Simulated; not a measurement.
**AlH3O: a spread of methods and bases**

Aim: run AlH3O under a spread of inputs, and see what each costs and gives.

Program: an electronic-structure code, Gaussian basis. Level of theory: the settings change from run to run. These are calculated values, not measurements.

**1. The relaxed structure**

The structure was relaxed beforehand with PBE0-D4 in a triple-zeta def2 set.

5 atoms, charge 0, spin multiplicity 1.

Atoms are counted from 1 here; the program's logs count them from 0.

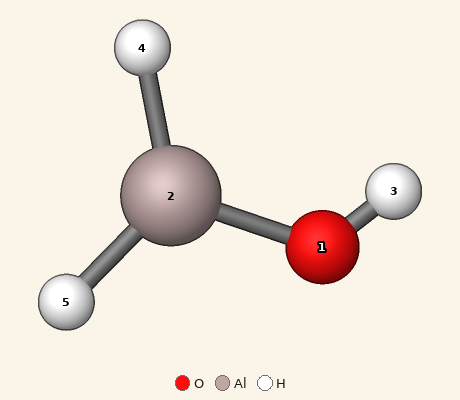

The structure; oxygen red, aluminium light grey, hydrogen white; atoms are numbered from 1 in the order of the file.

**2. wB97X/aug-pcseg-2**

in.yaml

```yaml
crystal:
  periodic: [false, false, false]
  atoms:
    - {symbol: O, position_ang: [0.654851, -0.706885, 0.756677]}
    - {symbol: Al, position_ang: [-0.157872, 0.423789, -0.210842]}
    - {symbol: H, position_ang: [0.557410, -1.652202, 0.656199]}
    - {symbol: H, position_ang: [-1.137027, -0.078936, -1.351190]}
    - {symbol: H, position_ang: [0.132638, 1.940633, 0.107656]}
basis:
  gaussian: {orbitals: aug-pcseg-2}
hamiltonian: {xc: {name: wB97X}}
output: {forces: true}
```

Run with:

```sh
> dft run in.yaml --threads 2 --pin off --events-out ev --progress --plain --max-ram 32768MiB --backend cpu
```

Standard output:

```text
Functional definition: wB97X
  name "wB97X"
  cite "Chai & Head-Gordon, J. Chem. Phys. 128, 084106 (2008) doi:10.1063/1.2834918"
  cite "Becke, J. Chem. Phys. 107, 8554 (1997) doi:10.1063/1.475007"
  parameter omega = 0.3/bohr
  parameter cx = 0.157706
  parameter cx1 = 0.726479
  parameter cx2 = 1.04760
  parameter cx3 = -5.70635
  parameter cx4 = 13.2794
  parameter css1 = -4.33879
  parameter css2 = 18.2308
  parameter css3 = -31.7430
  parameter css4 = 17.2901
  parameter cos1 = 2.37031
  parameter cos2 = -11.3995
  parameter cos3 = 6.58405
  parameter cos4 = -3.78132
  # The coefficients of nought are those of the uniform gas.
  exchange = spin_sum(e_x_unif_sr(omega)*poly(b97_u_x, 1 - cx, cx1, cx2, cx3, cx4)) + cx*exact_x_sr(omega)
      + exact_x_lr(omega)
  correlation = spin_sum(e_c_pw_same_spin*poly(b97_u_same, 1, css1, css2, css3, css4))
      + integral(e_c_pw_opposite_spin*poly(b97_u_opposite, 1, cos1, cos2, cos3, cos4))
699 factors; their error is unknown
319 factors; integrals over basis functions are off by at most 4.0e-5 eV
mean field evaluation 1: about -8689.4472 eV, gradient 5.5e1 eV
mean field evaluation 2: about -8686.3557 eV, gradient 7.0e1 eV
mean field evaluation 4: about -8694.5258 eV, gradient 5.2e-1 eV
mean field evaluation 8: about -8694.5362 eV, gradient 1.5e-1 eV
mean field -8694.53619000 eV, -319.5183116142 hartree, gradient 2.5e-5 eV, S^2 0.000000; 0 other end points of the search recorded, 0 dependent functions left out
the calculation of the forces begins
reference -8694.53614186 eV, -319.5183098451 hartree; 12, 12 occupied and 153, 153 virtual orbitals, 699 factors
Total energy: -8694.53614186 eV, -319.5183098451 hartree
Atom 0 at     0.654851    -0.706885     0.756677 Å, force    -0.048610    -0.199562    -0.053108 eV/Å
Atom 1 at    -0.157872     0.423789    -0.210842 Å, force    -0.043294     0.114682    -0.054633 eV/Å
Atom 2 at     0.557410    -1.652202     0.656199 Å, force     0.049878     0.146251     0.056078 eV/Å
Atom 3 at    -1.137027    -0.078936    -1.351190 Å, force     0.064193     0.030776     0.075615 eV/Å
Atom 4 at     0.132638     1.940633     0.107656 Å, force    -0.022168    -0.092147    -0.023953 eV/Å
Dipole moment:    -0.113054    -0.190073    -0.129195 e Å
```

It took 5.5 s on 2 threads, shared host; peak memory 0.35 GiB.

Largest force 0.212 eV/Å, dipole 1.23 D.

**3. MP2/def2-TZVPD**

Options: multiplicity 3, a point charge of 1.00 e beside it.

Changes to in.yaml since step 2:

```diff
@@ -9,4 +9,6 @@
 basis:
-  gaussian: {orbitals: aug-pcseg-2}
-hamiltonian: {xc: {name: wB97X}}
+  gaussian: {orbitals: def2-TZVPD, point_charges: [{charge: 1.00, position_ang: [4.222, -0.189, -0.875]}]}
+magnetization: {spin_polarized: true, initial_magnetization: 2}
+hamiltonian: {xc: {name: HF}}
+correlation: {method: mp2}
 output: {forces: true}
```

Same command.

Standard output:

```text
Functional definition: HF
  name "HF"
  cite "Fock, Z. Phys. 61, 126 (1930) doi:10.1007/BF01340294"
  parent pbe
  exchange = exact_x
  correlation = 0
747 factors; integrals over basis functions are off by at most 1.1e-3 eV
mean field evaluation 1: about -8660.0198 eV, gradient 3.1e1 eV
mean field evaluation 2: about -8660.0252 eV, gradient 3.1e1 eV
mean field evaluation 4: about -8664.5678 eV, gradient 3.4e0 eV
mean field evaluation 8: about -8664.8996 eV, gradient 2.0e-1 eV
mean field evaluation 16: about -8664.9026 eV, gradient 1.6e-6 eV
mean field evaluation 32: about -8664.9005 eV, gradient 1.2e-1 eV
mean field evaluation 64: about -8665.0341 eV, gradient 1.8e-1 eV
mean field evaluation 96: about -8665.0386 eV, gradient 1.7e-1 eV
mean field -8665.03982048 eV, -318.4343400277 hartree, gradient 4.3e-6 eV, S^2 2.006730; 15 other end points of the search recorded, 0 dependent functions left out
6 core orbitals not correlated: weight in the atoms' cores, before any rotation towards them, 1.000 or more for the frozen orbitals, at most 0.000 for the correlated occupied ones
reference -8665.03982048 eV, -318.4343400277 hartree; 7, 5 occupied and 97, 99 virtual orbitals, 747 factors
second order -7.07618920 eV of doubles, -0.00000000 eV of singles
the calculation of the forces begins
Total energy: -8672.11600968 eV, -318.6943851842 hartree
Atom 0 at     0.654851    -0.706885     0.756677 Å, force     2.272929    -1.893098     3.222098 eV/Å
Atom 1 at    -0.157872     0.423789    -0.210842 Å, force    -1.185712     4.188544    -4.341103 eV/Å
Atom 2 at     0.557410    -1.652202     0.656199 Å, force     0.050632    -1.682983    -0.109630 eV/Å
Atom 3 at    -1.137027    -0.078936    -1.351190 Å, force     0.037979    -0.277518     0.607471 eV/Å
Atom 4 at     0.132638     1.940633     0.107656 Å, force    -0.131198    -0.411956     0.443678 eV/Å
Dipole moment:    -1.473418    -0.522703     0.803124 e Å
```

Wall time 11 s (2 threads, shared host).

Largest force 6.148 eV/Å, dipole 8.44 D, ⟨S²⟩ 2.007.

**4. wB97X/def2-TZVPP**

Changes to in.yaml since step 3:

```diff
@@ -9,6 +9,4 @@
 basis:
-  gaussian: {orbitals: def2-TZVPD, point_charges: [{charge: 1.00, position_ang: [4.222, -0.189, -0.875]}]}
-magnetization: {spin_polarized: true, initial_magnetization: 2}
-hamiltonian: {xc: {name: HF}}
-correlation: {method: mp2}
+  gaussian: {orbitals: def2-TZVPP}
+hamiltonian: {xc: {name: wB97X}}
 output: {forces: true}
```

Same command.

Standard output:

```text
Functional definition: wB97X
  name "wB97X"
  cite "Chai & Head-Gordon, J. Chem. Phys. 128, 084106 (2008) doi:10.1063/1.2834918"
  cite "Becke, J. Chem. Phys. 107, 8554 (1997) doi:10.1063/1.475007"
  parameter omega = 0.3/bohr
  parameter cx = 0.157706
  parameter cx1 = 0.726479
  parameter cx2 = 1.04760
  parameter cx3 = -5.70635
  parameter cx4 = 13.2794
  parameter css1 = -4.33879
  parameter css2 = 18.2308
  parameter css3 = -31.7430
  parameter css4 = 17.2901
  parameter cos1 = 2.37031
  parameter cos2 = -11.3995
  parameter cos3 = 6.58405
  parameter cos4 = -3.78132
  # The coefficients of nought are those of the uniform gas.
  exchange = spin_sum(e_x_unif_sr(omega)*poly(b97_u_x, 1 - cx, cx1, cx2, cx3, cx4)) + cx*exact_x_sr(omega)
      + exact_x_lr(omega)
  correlation = spin_sum(e_c_pw_same_spin*poly(b97_u_same, 1, css1, css2, css3, css4))
      + integral(e_c_pw_opposite_spin*poly(b97_u_opposite, 1, cos1, cos2, cos3, cos4))
607 factors; their error is unknown
153 factors; integrals over basis functions are off by at most 1.4e-5 eV
mean field evaluation 1: about -8689.7254 eV, gradient 5.3e1 eV
mean field evaluation 2: about -8687.0749 eV, gradient 6.7e1 eV
mean field evaluation 4: about -8694.3936 eV, gradient 5.0e-1 eV
mean field evaluation 8: about -8694.3998 eV, gradient 1.5e-1 eV
mean field -8694.39984919 eV, -319.5133011817 hartree, gradient 4.0e-5 eV, S^2 0.000000; 0 other end points of the search recorded, 0 dependent functions left out
the calculation of the forces begins
reference -8694.39981754 eV, -319.5133000186 hartree; 12, 12 occupied and 103, 103 virtual orbitals, 607 factors
Total energy: -8694.39981754 eV, -319.5133000186 hartree
Atom 0 at     0.654851    -0.706885     0.756677 Å, force    -0.059522    -0.167326    -0.066344 eV/Å
Atom 1 at    -0.157872     0.423789    -0.210842 Å, force    -0.024764     0.085279    -0.032524 eV/Å
Atom 2 at     0.557410    -1.652202     0.656199 Å, force     0.045495     0.141232     0.051022 eV/Å
Atom 3 at    -1.137027    -0.078936    -1.351190 Å, force     0.062762     0.033788     0.073897 eV/Å
Atom 4 at     0.132638     1.940633     0.107656 Å, force    -0.023971    -0.092973    -0.026051 eV/Å
Dipole moment:    -0.106444    -0.206366    -0.121214 e Å
```

It took 2.9 s on 2 threads, shared host.

Largest force 0.190 eV/Å, dipole 1.26 D.

**5. wPBEh/x2c-TZVPPall**

This run has atoms shaken by 0.03 Å, the search for lower states set to off.

in.yaml

```yaml
crystal:
  periodic: [false, false, false]
  atoms:
    - {symbol: O, position_ang: [0.688339, -0.648658, 0.798507]}
    - {symbol: Al, position_ang: [-0.166569, 0.454916, -0.157331]}
    - {symbol: H, position_ang: [0.532134, -1.696341, 0.657880]}
    - {symbol: H, position_ang: [-1.144869, -0.074555, -1.344175]}
    - {symbol: H, position_ang: [0.135788, 1.915316, 0.101280]}
basis:
  gaussian: {orbitals: x2c-TZVPPall}
hamiltonian: {xc: {name: wPBEh}}
scf: {lower_state_search: off}
```

Same command.

Standard output:

```text
Functional definition: wPBEh
  name "wPBEh"
  cite "Heyd, Scuseria & Ernzerhof, J. Chem. Phys. 118, 8207 (2003) doi:10.1063/1.1564060"
  cite "Krukau, Vydrov, Izmaylov & Scuseria, J. Chem. Phys. 125, 224106 (2006) doi:10.1063/1.2404663"
  cite "Heyd & Scuseria, J. Chem. Phys. 120, 7274 (2004) doi:10.1063/1.1668634"
  cite "Ernzerhof & Perdew, J. Chem. Phys. 109, 3313 (1998) doi:10.1063/1.476928"
  cite "Perdew, Burke & Ernzerhof, Phys. Rev. Lett. 77, 3865 (1996) doi:10.1103/PhysRevLett.77.3865"
  parent pbe
  parameter a = 0.25
  parameter omega = 0.11/bohr
  exchange = wpbe_x - a*pbe_x_sr(omega) + a*exact_x_sr(omega)
  correlation = pbe_c
these checks for a lower state are left out or cut short: stability, starts, cluster_reference, orbital_swaps, neighbouring_geometries, increment
614 factors; their error is unknown
68 factors; integrals over basis functions are off by at most 2.0e-6 eV
mean field evaluation 1: about -8697.6173 eV, gradient 5.8e1 eV
mean field evaluation 2: about -8668.0110 eV, gradient 1.3e2 eV
mean field evaluation 4: about -8703.2266 eV, gradient 1.6e0 eV
mean field evaluation 8: about -8703.2589 eV, gradient 1.5e-2 eV
mean field -8703.25889181 eV, -319.8388649932 hartree, gradient 5.4e-6 eV, S^2 0.000000; 0 other end points of the search recorded, 0 dependent functions left out
reference -8703.25893236 eV, -319.8388664836 hartree; 12, 12 occupied and 103, 103 virtual orbitals, 614 factors
Total energy: -8703.25893236 eV, -319.8388664836 hartree
Relativity: scalar
Checks for a lower state left out: stability, starts, cluster_reference, orbital_swaps, neighbouring_geometries, increment
```

Run time: 0.96 s. Hardware: 2 threads, shared host.

**6. BHLYP/cc-pVDZ**

Set apart from the defaults: D3(BJ) dispersion.

in.yaml

```yaml
crystal:
  periodic: [false, false, false]
  atoms:
    - {symbol: O, position_ang: [0.654851, -0.706885, 0.756677]}
    - {symbol: Al, position_ang: [-0.157872, 0.423789, -0.210842]}
    - {symbol: H, position_ang: [0.557410, -1.652202, 0.656199]}
    - {symbol: H, position_ang: [-1.137027, -0.078936, -1.351190]}
    - {symbol: H, position_ang: [0.132638, 1.940633, 0.107656]}
basis:
  gaussian: {orbitals: cc-pVDZ}
hamiltonian: {xc: {name: BHLYP}, dispersion: d3bj}
output: {forces: true}
```

Launched as before.

Standard output:

```text
Functional definition: BHLYP
  name "BHLYP"
  cite "Becke, J. Chem. Phys. 98, 1372 (1993) doi:10.1063/1.464304"
  cite "Becke, Phys. Rev. A 38, 3098 (1988) doi:10.1103/PhysRevA.38.3098"
  cite "Lee, Yang & Parr, Phys. Rev. B 37, 785 (1988) doi:10.1103/PhysRevB.37.785"
  parameter a = 0.5
  exchange = (1 - a)*b88_x + a*exact_x
  correlation = lyp_c
437 factors; integrals over basis functions are off by at most 1.3e-3 eV
mean field evaluation 1: about -8688.9088 eV, gradient 4.6e1 eV
mean field evaluation 2: about -8685.3727 eV, gradient 6.3e1 eV
mean field evaluation 4: about -8692.6489 eV, gradient 3.0e-1 eV
mean field evaluation 8: about -8692.6502 eV, gradient 8.3e-3 eV
mean field -8692.65019414 eV, -319.4490025446 hartree, gradient 4.6e-5 eV, S^2 0.000000; 0 other end points of the search recorded, 0 dependent functions left out
the calculation of the forces begins
reference -8692.65034308 eV, -319.4490080183 hartree; 12, 12 occupied and 35, 35 virtual orbitals, 437 factors
Total energy: -8692.72118039 eV, -319.4516112415 hartree
Atom 0 at     0.654851    -0.706885     0.756677 Å, force     0.250548    -0.586903     0.302688 eV/Å
Atom 1 at    -0.157872     0.423789    -0.210842 Å, force    -0.337529     0.507973    -0.404805 eV/Å
Atom 2 at     0.557410    -1.652202     0.656199 Å, force     0.048487     0.139184     0.054530 eV/Å
Atom 3 at    -1.137027    -0.078936    -1.351190 Å, force     0.051598     0.027430     0.060955 eV/Å
Atom 4 at     0.132638     1.940633     0.107656 Å, force    -0.013104    -0.087684    -0.013368 eV/Å
Dipole moment:    -0.116804    -0.213211    -0.133234 e Å
```

Run time: 0.66 s. Hardware: 2 threads, shared host.

Largest force 0.732 eV/Å, dipole 1.33 D.

(Part 1 of 2 ends here.)
